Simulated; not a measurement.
Zn₈H₂CS₈O: geometry relaxation (part 1 of 4)

- system: Zn₈H₂CS₈O (slab, 20 atoms in the cell)
- method: DFT PBE+D3(BJ), scalar-relativistic, plane waves, PAW, no spin polarisation

The structure derives from an entry of the Crystallography Open Database. The input holds or restrains some coordinates. Forces given for the steps count only the free coordinates. It belongs to a series of runs on one base structure; here: 1 CH2O a cell, flat, over a hollow S-Zn site.

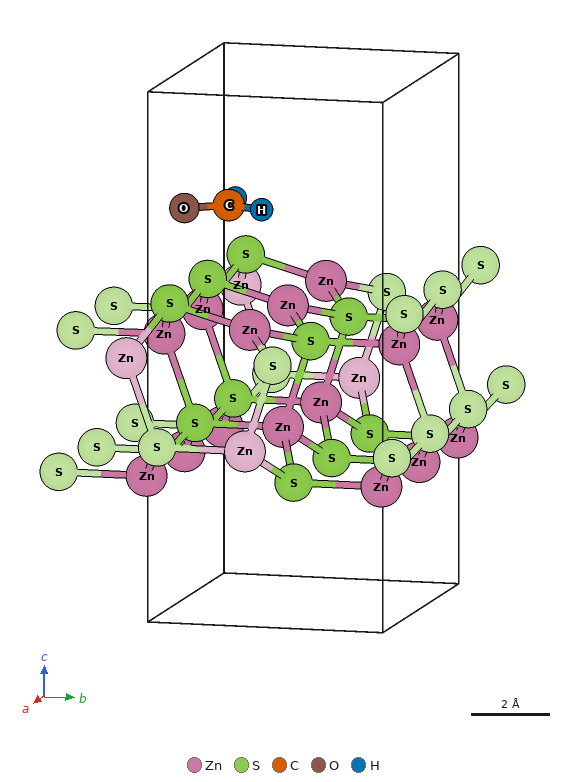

Fig. 1: The structure as given in the input (ball-and-stick view of the cell of the calculation, with the vacuum cut short, seen slightly off an axis; neighbours outside the cell are drawn fainter). An atom can appear more than once, as a periodic image.

### Input
```yaml
crystal:
  lattice:
    - [7.5878855749, 0.0, 0.0]
    - [0.0, 6.2354893644, 0.0]
    - [0.0, 0.0, 22.3808677793]
  atoms:
    - { symbol: Zn, position: [0.5, 0.9943873706, 0.3574481597] }
    - { symbol: Zn, position: [0.0, 0.9943873706, 0.3574481597] }
    - { symbol: S, position: [0.5, 0.6206126294, 0.3574481597] }
    - { symbol: S, position: [0.0, 0.6206126294, 0.3574481597] }
    - { symbol: Zn, position: [0.75, 0.4943873706, 0.4063835698] }
    - { symbol: Zn, position: [0.25, 0.4943873706, 0.4063835698] }
    - { symbol: S, position: [0.75, 0.1206126294, 0.4063835698] }
    - { symbol: S, position: [0.25, 0.1206126294, 0.4063835698] }
    - { symbol: Zn, position: [0.75, 0.9895385237, 0.5086017142] }
    - { symbol: Zn, position: [0.25, 0.9895385237, 0.5086017142] }
    - { symbol: S, position: [0.75, 0.6119560695, 0.5076839394] }
    - { symbol: S, position: [0.25, 0.6119560695, 0.5076839394] }
    - { symbol: Zn, position: [0.0, 0.4341862197, 0.5327643655] }
    - { symbol: Zn, position: [0.5, 0.4341862197, 0.5327643655] }
    - { symbol: S, position: [0.0, 0.092771514, 0.5592603971] }
    - { symbol: S, position: [0.5, 0.092771514, 0.5592603971] }
    - { symbol: C, position: [0.75, 0.2634788668, 0.6615799328] }
    - { symbol: O, position: [0.8443360661, 0.1051463607, 0.6615799328] }
    - { symbol: H, position: [0.8082575835, 0.4222822268, 0.6615799328] }
    - { symbol: H, position: [0.6078529162, 0.2454763986, 0.6615799328] }
basis:
  ecutwfc: 420
kpoints:
  mp_grid: { grid: [2, 3, 1] }
hamiltonian:
  xc: pbe
  dispersion: d3bj
scf:
  occupations: { method: gaussian, width: 0.05 }
output:
  forces: true
  eigenvalues: true
  write_density: true
  write_potential: true
  elf: true
  volumetric_format: npy
relax:
  adjacent_minimum: "off"
  f_tol: 0.04
  max_steps: 100
  constraints: [{ sites: [0, 1, 2, 3, 4, 5, 6, 7] }]
efield:
  axis: 3
  dipole_correction: true
  ramp_width: 0.04
```

Launch command:
```bash
dft run input.yaml --threads 4 --pin off --max-ram 10240MiB --backend cpu --events-out ev --progress --plain --runs-dir out
```

### What the program printed
```
Engine: dft, aarch64-unknown-linux-gnu
Pseudopotentials: kind: paw
Pseudopotential: Zn, paw, valence charge 12, recommended cutoff 420 eV (normal), Zn.paw
Pseudopotential: S, paw, valence charge 6, recommended cutoff 420 eV (normal), S.paw
Pseudopotential: C, paw, valence charge 4, recommended cutoff 420 eV (normal), C.paw
Pseudopotential: O, paw, valence charge 6, recommended cutoff 420 eV (normal), O.paw
Pseudopotential: H, paw, valence charge 1, recommended cutoff 420 eV (normal), H.paw
Functional definition: PBE
  parameter kappa = 0.804
  parameter beta = 0.06672455060314922
  exchange = pbe_x(kappa = kappa, mu = beta*pi^2/3)
  correlation = pbe_c(beta = beta)
Crystal: 20 atoms, lattice volume = 1058.932 Å³
Basis set: ecut = 420 eV, 20791 PW (Γ), exchange–correlation on 108×90×300 points (8 copies of the dense FFT grid, shifted against one another)
Bands: 98, of which v1, the nominal top of the filled ones, is band 78 counted from 1 (77 counted from 0)
Symmetry: 1 space group operations
Space group: P1 (ITA 1), of the structure as read, at distance tolerance 1.0e-4 Å
k-points: 4 of 6 (time reversal used)
Non-local potential: Zn, projectors of the file, l = 0: 2, l = 1: 2, l = 2: 3, l = 3: 1
Non-local potential: S, projectors of the file, l = 0: 2, l = 1: 2, l = 2: 2
Non-local potential: C, projectors of the file, l = 0: 2, l = 1: 2, l = 2: 1
Non-local potential: O, projectors of the file, l = 0: 2, l = 1: 2, l = 2: 1
Non-local potential: H, projectors of the file, l = 0: 2, l = 1: 1
PAW form: soft (Blöchl's): semilocal exchange-correlation on the pseudo side does not see the compensation charge
PAW one-centre angular grid: Zn, 590 points (default); XC on 64 Gauss nodes
PAW one-centre angular grid: S, 110 points (default); XC on 64 Gauss nodes
PAW one-centre angular grid: C, 110 points (default); XC on 64 Gauss nodes
PAW one-centre angular grid: O, 110 points (default); XC on 64 Gauss nodes
PAW one-centre angular grid: H, 110 points (default); XC on 64 Gauss nodes
Initial density: superposition of atomic densities (neutral atoms: chi_scale 0, normalization atom), corrected by the library's trained network
Initial wavefunctions: pseudopotential atomic-orbital guess
Functional: x = pbe(κ = 0.804, μ = 0.2195149727645171), c = pbe(β = 0.06672455060314922)
SCF iter   1: F=—  HF=-34630.664388 eV  |F-HF|=—  |Δ(HF+E_count)|=         —  Δρ=2.05e-3  dr2=6.38e-2  ethr=1.77e-3  p=-0.101 e·Å  D=-1.72e-2 V/Å  ΔV_dip=0.39 eV  dr2_dipole=3.68e-3  V_vac-E_F(+/−)=4.80/4.41 eV  ⟨swp⟩=8.5  Hψ=1934  notcnv=0  defer=25
efield: sawtooth ramp at fractional position 0.9895 (placed from the atoms, in the widest stretch of the axis that holds none; the zero of the levels goes with the place), width 0.0400; the density the first Hamiltonian is built on has a dipole p = -0.101 e·Å; the dipole correction subtracts the counter field D = -1.72e-2 V/Å, which shifts the + side's vacuum level by +0.39 eV against the − side's; the planar-averaged density in the ramp window peaks in size at 3.8e-6 e/Å³
preconditioner: auto → Resta (q_TF=auto, 1.983 Å⁻¹)  ε∞=2.9  [insulator: Δε(μ)=1.692 eV  Ē_g=10.436 eV  σ=0.050 eV  W_gap=1.00  n_scr=136 (ndim 8)  ℏωp=14.3 eV  f_vac=0.630  D(μ)=0.00/eV (n_scr^D=0)  ε∞_Penn≈2.9  vacuum switching on, ρ_ref=7.9e-3 e/Å³]
SCF iter   2: F=—  HF=-34630.661721 eV  |F-HF|=—  |Δ(HF+E_count)|=   2.67e-3  Δρ=1.46e-3  dr2=1.51e-2  ethr=4.09e-5  p=-0.128 e·Å  D=-2.19e-2 V/Å  ΔV_dip=0.49 eV  dr2_dipole=2.86e-4  V_vac-E_F(+/−)=4.85/4.36 eV  ⟨swp⟩=2.2  Hψ=793  notcnv=0  defer=52
SCF iter   3: F=—  HF=-34630.660915 eV  |F-HF|=—  |Δ(HF+E_count)|=   8.06e-4  Δρ=5.54e-4  dr2=3.55e-3  ethr=9.69e-6  p=-0.114 e·Å  D=-1.94e-2 V/Å  ΔV_dip=0.44 eV  dr2_dipole=1.12e-5  V_vac-E_F(+/−)=4.80/4.36 eV  ⟨swp⟩=2.0  Hψ=665  notcnv=0  defer=52
SCF iter   4: F=—  HF=-34630.661424 eV  |F-HF|=—  |Δ(HF+E_count)|=   5.10e-4  Δρ=2.96e-4  dr2=1.14e-3  ethr=2.27e-6  p=-0.106 e·Å  D=-1.81e-2 V/Å  ΔV_dip=0.41 eV  dr2_dipole=9.39e-5  V_vac-E_F(+/−)=4.76/4.36 eV  ⟨swp⟩=2.0  Hψ=651  notcnv=0  defer=52
SCF iter   5: F=—  HF=-34630.661544 eV  |F-HF|=—  |Δ(HF+E_count)|=   1.20e-4  Δρ=7.48e-5  dr2=8.35e-5  ethr=7.28e-7  p=-0.108 e·Å  D=-1.84e-2 V/Å  ΔV_dip=0.41 eV  dr2_dipole=1.44e-7  V_vac-E_F(+/−)=4.76/4.35 eV  ⟨swp⟩=2.0  Hψ=652  notcnv=0  defer=52
SCF iter   6: F=-34630.661566 eV  HF=-34630.661571 eV  |F-HF|=4.39e-6  |Δ(HF+E_count)|=   2.63e-5  Δρ=2.55e-5  dr2=1.13e-5  ethr=2.56e-8  p=-0.106 e·Å  D=-1.82e-2 V/Å  ΔV_dip=0.41 eV  dr2_dipole=8.63e-7  V_vac-E_F(+/−)=4.75/4.35 eV  ⟨swp⟩=28.5  Hψ=4684  notcnv=0
SCF 1 converged in 6 iterations: F = -34630.661566 eV  dr2 = 1.13e-5
  greatest PAW one-centre occupation: 0.985 electrons in one spin orbital (limit 2), on the Zn atom at site 1 (counted from 0), in its partial waves of l = 2
relax step   1: F+E_penalty+E_count = -34630.66156635 eV  Δ(F+E_penalty+E_count) = +0.000e0 eV  max|allowed force component| = 1.295e0 eV/Å  Δτ_max = 0.0000 Å  (6 SCF iters, dr2 threshold 4.00e-5 eV, accepted)
Initial density: handed on by an earlier stage of this run
Initial wavefunctions: those handed on with the density
iter 1 solved again at ethr=3.03e-4 eV; its pass at ethr=3.10e-3 eV (dr2=4.73e-1 eV) is discarded
SCF iter   1: F=—  HF=-34630.884927 eV  |F-HF|=—  |Δ(HF+E_count)|=         —  Δρ=1.09e-2  dr2=4.77e-1  ethr=3.03e-4  p=-0.106 e·Å  D=-1.82e-2 V/Å  ΔV_dip=0.41 eV  dr2_dipole=3.02e-3  V_vac-E_F(+/−)=4.76/4.35 eV  ⟨swp⟩=1.5  Hψ=1555  notcnv=0  defer=44
efield: sawtooth ramp at fractional position 0.9895 (handed on by an earlier solve), width 0.0400; the density the first Hamiltonian is built on has a dipole p = -0.106 e·Å; the dipole correction subtracts the counter field D = -1.82e-2 V/Å, which shifts the + side's vacuum level by +0.41 eV against the − side's; the planar-averaged density in the ramp window peaks in size at 2.2e-6 e/Å³
preconditioner: auto → Resta (q_TF=auto, 1.983 Å⁻¹)  ε∞=2.9  [insulator: Δε(μ)=1.722 eV  Ē_g=10.428 eV  σ=0.050 eV  W_gap=1.00  n_scr=136 (ndim 8)  ℏωp=14.3 eV  f_vac=0.628  D(μ)=0.00/eV (n_scr^D=0)  ε∞_Penn≈2.9  vacuum switching on, ρ_ref=7.9e-3 e/Å³]
SCF iter   2: F=—  HF=-34630.773508 eV  |F-HF|=—  |Δ(HF+E_count)|=   1.11e-1  Δρ=4.56e-3  dr2=6.26e-2  ethr=3.03e-4  p=-0.161 e·Å  D=-2.76e-2 V/Å  ΔV_dip=0.62 eV  dr2_dipole=1.21e-5  V_vac-E_F(+/−)=4.95/4.33 eV  ⟨swp⟩=3.0  Hψ=683  notcnv=0  defer=44
SCF iter   3: F=—  HF=-34630.773747 eV  |F-HF|=—  |Δ(HF+E_count)|=   2.39e-4  Δρ=1.04e-3  dr2=5.42e-3  ethr=4.01e-5  p=-0.150 e·Å  D=-2.56e-2 V/Å  ΔV_dip=0.57 eV  dr2_dipole=6.97e-5  V_vac-E_F(+/−)=4.92/4.35 eV  ⟨swp⟩=2.8  Hψ=784  notcnv=0  defer=49
SCF iter   4: F=—  HF=-34630.774833 eV  |F-HF|=—  |Δ(HF+E_count)|=   1.09e-3  Δρ=6.62e-4  dr2=4.08e-3  ethr=3.47e-6  p=-0.152 e·Å  D=-2.59e-2 V/Å  ΔV_dip=0.58 eV  dr2_dipole=6.47e-5  V_vac-E_F(+/−)=4.92/4.34 eV  ⟨swp⟩=3.0  Hψ=772  notcnv=0  defer=49
SCF iter   5: F=—  HF=-34630.774105 eV  |F-HF|=—  |Δ(HF+E_count)|=   7.28e-4  Δρ=9.62e-5  dr2=8.60e-5  ethr=2.62e-6  p=-0.147 e·Å  D=-2.51e-2 V/Å  ΔV_dip=0.56 eV  dr2_dipole=1.99e-6  V_vac-E_F(+/−)=4.90/4.34 eV  ⟨swp⟩=2.2  Hψ=652  notcnv=0  defer=49
SCF iter   6: F=-34630.774117 eV  HF=-34630.774113 eV  |F-HF|=4.71e-6  |Δ(HF+E_count)|=   7.31e-6  Δρ=3.12e-5  dr2=9.42e-6  ethr=5.51e-8  p=-0.146 e·Å  D=-2.49e-2 V/Å  ΔV_dip=0.56 eV  dr2_dipole=1.11e-6  V_vac-E_F(+/−)=4.90/4.34 eV  ⟨swp⟩=22.8  Hψ=4459  notcnv=0
SCF 2 converged in 6 iterations: F = -34630.774117 eV  dr2 = 9.42e-6
[... from here on the iterations of each SCF are left out, up to the last one ...]
relax step   2: F+E_penalty+E_count = -34630.77411724 eV  Δ(F+E_penalty+E_count) = -1.126e-1 eV  max|allowed force component| = 1.693e0 eV/Å  Δτ_max = 0.1950 Å  (6 SCF iters, dr2 threshold 1.00e-4 eV, accepted)
[... from here on the SCF iterations and repeated set-up lines of each step are left out, up to the last step ...]
SCF 3 converged in 5 iterations: F = -34630.934593 eV  dr2 = 4.35e-5
relax step   3: F+E_penalty+E_count = -34630.93459272 eV  Δ(F+E_penalty+E_count) = -1.605e-1 eV  max|allowed force component| = 7.812e-1 eV/Å  Δτ_max = 0.1934 Å  (5 SCF iters, dr2 threshold 1.00e-4 eV, accepted)
SCF 4 converged in 6 iterations: F = -34630.998620 eV  dr2 = 2.03e-5
relax step   4: F+E_penalty+E_count = -34630.99861964 eV  Δ(F+E_penalty+E_count) = -6.403e-2 eV  max|allowed force component| = 2.733e-1 eV/Å  Δτ_max = 0.2000 Å  (6 SCF iters, dr2 threshold 1.00e-4 eV, accepted)
SCF 5 converged in 8 iterations: F = -34631.036609 eV  dr2 = 8.50e-8
relax step   5: F+E_penalty+E_count = -34631.03660870 eV  Δ(F+E_penalty+E_count) = -3.799e-2 eV  max|allowed force component| = 1.738e-1 eV/Å  Δτ_max = 0.2000 Å  (8 SCF iters, dr2 threshold 9.14e-6 eV, accepted)
SCF 6 converged in 7 iterations: F = -34631.057286 eV  dr2 = 4.62e-7
relax step   6: F+E_penalty+E_count = -34631.05728597 eV  Δ(F+E_penalty+E_count) = -2.068e-2 eV  max|allowed force component| = 2.001e-1 eV/Å  Δτ_max = 0.2000 Å  (7 SCF iters, dr2 threshold 3.70e-6 eV, accepted)
SCF 7 converged in 7 iterations: F = -34631.067521 eV  dr2 = 9.64e-7
relax step   7: F+E_penalty+E_count = -34631.06752075 eV  Δ(F+E_penalty+E_count) = -1.023e-2 eV  max|allowed force component| = 1.618e-1 eV/Å  Δτ_max = 0.1956 Å  (7 SCF iters, dr2 threshold 1.62e-5 eV, accepted)
SCF 8 converged in 6 iterations: F = -34631.070142 eV  dr2 = 1.26e-5
relax step   8: F+E_penalty+E_count = -34631.07014225 eV  Δ(F+E_penalty+E_count) = -2.622e-3 eV  max|allowed force component| = 3.589e-1 eV/Å  Δτ_max = 0.1949 Å  (6 SCF iters, dr2 threshold 1.71e-5 eV, accepted)
SCF 9 converged in 5 iterations: F = -34630.826216 eV  dr2 = 1.86e-5
relax step   9: F+E_penalty+E_count = -34630.82621590 eV  Δ(F+E_penalty+E_count) = +2.439e-1 eV  max|allowed force component| = 2.641e0 eV/Å  Δτ_max = 0.1948 Å  (5 SCF iters, dr2 threshold 8.42e-5 eV, rejected (line search))
SCF 10 converged in 10 iterations: F = -34631.081457 eV  dr2 = 9.56e-10
relax step  10: F+E_penalty+E_count = -34631.08145739 eV  Δ(F+E_penalty+E_count) = -1.132e-2 eV  max|allowed force component| = 5.481e-2 eV/Å  Δτ_max = 0.0974 Å  (10 SCF iters, accepted)
SCF 11 converged in 8 iterations: F = -34631.084884 eV  dr2 = 2.99e-8
relax step  11: F+E_penalty+E_count = -34631.08488413 eV  Δ(F+E_penalty+E_count) = -3.427e-3 eV  max|allowed force component| = 1.992e-1 eV/Å  Δτ_max = 0.0990 Å  (8 SCF iters, accepted)
SCF 12 converged in 7 iterations: F = -34631.092328 eV  dr2 = 1.86e-7
relax step  12: F+E_penalty+E_count = -34631.09232802 eV  Δ(F+E_penalty+E_count) = -7.444e-3 eV  max|allowed force component| = 2.802e-1 eV/Å  Δτ_max = 0.1460 Å  (7 SCF iters, dr2 threshold 2.48e-6 eV, accepted)
SCF 13 converged in 6 iterations: F = -34631.099061 eV  dr2 = 1.82e-5
relax step  13: F+E_penalty+E_count = -34631.09906087 eV  Δ(F+E_penalty+E_count) = -6.733e-3 eV  max|allowed force component| = 4.527e-1 eV/Å  Δτ_max = 0.1850 Å  (6 SCF iters, dr2 threshold 7.85e-5 eV, accepted)
SCF 14 converged in 6 iterations: F = -34631.107868 eV  dr2 = 2.91e-5
relax step  14: F+E_penalty+E_count = -34631.10786841 eV  Δ(F+E_penalty+E_count) = -8.808e-3 eV  max|allowed force component| = 5.226e-1 eV/Å  Δτ_max = 0.1857 Å  (6 SCF iters, dr2 threshold 1.00e-4 eV, accepted)
SCF 15 converged in 6 iterations: F = -34631.117639 eV  dr2 = 1.47e-5
relax step  15: F+E_penalty+E_count = -34631.11763949 eV  Δ(F+E_penalty+E_count) = -9.771e-3 eV  max|allowed force component| = 5.731e-1 eV/Å  Δτ_max = 0.1949 Å  (6 SCF iters, dr2 threshold 1.00e-4 eV, accepted)
SCF 16 converged in 6 iterations: F = -34631.129372 eV  dr2 = 1.43e-5
relax step  16: F+E_penalty+E_count = -34631.12937182 eV  Δ(F+E_penalty+E_count) = -1.173e-2 eV  max|allowed force component| = 6.313e-1 eV/Å  Δτ_max = 0.1938 Å  (6 SCF iters, dr2 threshold 1.00e-4 eV, accepted)
SCF 17 converged in 5 iterations: F = -34631.100971 eV  dr2 = 3.94e-5
relax step  17: F+E_penalty+E_count = -34631.10097148 eV  Δ(F+E_penalty+E_count) = +2.840e-2 eV  max|allowed force component| = 9.946e-1 eV/Å  Δτ_max = 0.1946 Å  (5 SCF iters, dr2 threshold 1.00e-4 eV, rejected (line search))
SCF 18 converged in 10 iterations: F = -34631.137638 eV  dr2 = 2.86e-10
relax step  18: F+E_penalty+E_count = -34631.13763820 eV  Δ(F+E_penalty+E_count) = -8.266e-3 eV  max|allowed force component| = 5.110e-1 eV/Å  Δτ_max = 0.0973 Å  (10 SCF iters, accepted)
SCF 19 converged in 6 iterations: F = -34631.145504 eV  dr2 = 2.36e-6
relax step  19: F+E_penalty+E_count = -34631.14550387 eV  Δ(F+E_penalty+E_count) = -7.866e-3 eV  max|allowed force component| = 1.795e-1 eV/Å  Δτ_max = 0.0972 Å  (6 SCF iters, dr2 threshold 1.00e-4 eV, accepted)
SCF 20 converged in 9 iterations: F = -34631.154967 eV  dr2 = 4.84e-9
relax step  20: F+E_penalty+E_count = -34631.15496692 eV  Δ(F+E_penalty+E_count) = -9.463e-3 eV  max|allowed force component| = 1.720e-1 eV/Å  Δτ_max = 0.1463 Å  (9 SCF iters, dr2 threshold 3.98e-6 eV, accepted)
SCF 21 converged in 7 iterations: F = -34631.165956 eV  dr2 = 2.97e-7
relax step  21: F+E_penalty+E_count = -34631.16595593 eV  Δ(F+E_penalty+E_count) = -1.099e-2 eV  max|allowed force component| = 2.296e-1 eV/Å  Δτ_max = 0.1934 Å  (7 SCF iters, dr2 threshold 3.65e-6 eV, accepted)
SCF 22 converged in 6 iterations: F = -34631.178780 eV  dr2 = 1.06e-5
```

The PBE+D3(BJ) relaxation behind this (20 atoms in its input) took 20 min of wall time on 4 threads of Arm Neoverse V1, with a peak memory of 1.9 GiB. The host was shared, and the program was a development build.
